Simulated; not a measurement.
# Gap against volume in Al2O3, from a frame at 2000 K, with crystalline order left by the classical run (150 atoms)

Density of this cell: 3.45 g/cm³. The cell holds 150 atoms: 60 Al and 90 O. Cell: a = 11.618 Å, b = 11.236 Å, c = 11.329 Å, α = 85.5°, β = 90.7°, γ = 88.7°. It derives from Al2O3. The starting structure: 150 atoms (60 Al, 90 O) placed at random at 3 g/cm³, melted at 5000 K for 10 ps at fixed volume with the Morse and Coulomb pair potential with partial charges (Pedone, Malavasi, Menziani, Cormack and Segre, J. Phys. Chem. B 110, 11780 (2006)). Snapshot at the end of a hold of 10 ps at 2000 K and zero pressure.

Calculated with an electronic-structure code: Kohn-Sham DFT, RPBE, PAW (set soft_1), plane waves; cutoff 420 eV, Γ point, fermi-dirac smearing of 0.172 eV. The relaxed cell was scaled evenly and the atoms were relaxed at each volume. The gap is that between the highest filled and the lowest empty Kohn-Sham level on the run's k-points.

| volume (Å³/atom) | gap (eV) |
| --- | --- |
| 8.8428 | 4.178 |
| 9.2358 | 3.951 |
| 9.5306 | 3.579 |
| 9.8254 | 3.406 |
| 10.120 | ? |
| 10.415 | 3.373 |

**Question.** Fit a straight line in ln V to the rows given and interpolate to the withheld row.

Worked fit:

A volume deformation potential makes the spacing linear in u = ln(V/V0), with V0 = 9.8254 Å³ the relaxed volume; v is the spacing.

| u = ln(V/V0) | v (eV) |
| --- | --- |
| -0.105361 | 4.1776 |
| -0.0618754 | 3.9508 |
| -0.0304592 | 3.5787 |
| 0 | 3.4065 |
| 0.0582686 | 3.3734 |

With n = 5: mean u = -0.0278854, mean v = 3.69740, Σ(u − ū)² = 0.015365, Σ(u − ū)(v − v̄) = -0.081537. Slope b = -0.081537 / 0.015365 = -5.3068; intercept a = v̄ − b ū = 3.5494.

At the withheld volume u = 0.02956, and v = a + b u.

Prediction at 10.120: 3.393 eV. The run gave 3.308 eV, so the fit is high by 0.084 eV (2.5 % of the value).

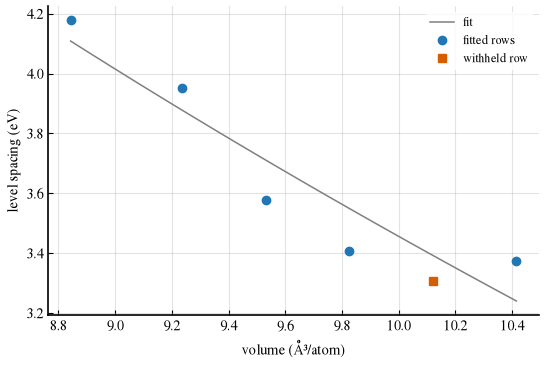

The fit, the rows that it rests on and the withheld row.

The rows follow a line only loosely (correlation 0.94 in size over all rows, under the 0.97 asked here), so the slope of -5.31 eV is a mean trend and no deformation potential. Among the rows given, the largest miss of the fit is at 9.8254, by 0.14 eV (16 % of the range of the table).

Limits: The reference ran with fermi-dirac smearing of 0.172 eV, but 5 of the 5 other runs with fixed occupations. The table spans 16 % in volume, wide for a linear law. Semilocal functionals tend to put gaps under measured ones. Only the Γ point is sampled. Atoms move by up to 0.7 Å in these relaxations, so the structure changes along the series. Defect or tail levels can set the spacing of a disordered cell.

Measured cost of this study's runs, whether or not they are used above (RPBE, Al2O3, 150 atoms, k-mesh 1×1×1, cutoff 420 eV), all on 4 threads of Arm Neoverse V2, shared host:

| run | runs | wall time |
| --- | --- | --- |
| SCF and DOS | 1 | 35 s |
| relaxation of atoms | 5 | 2.2 to 4.8 min each |

[Hosts, paths, dates, database ids (printed as entryN), source tags and the programs' standing remarks are cut or masked in the printed files.]
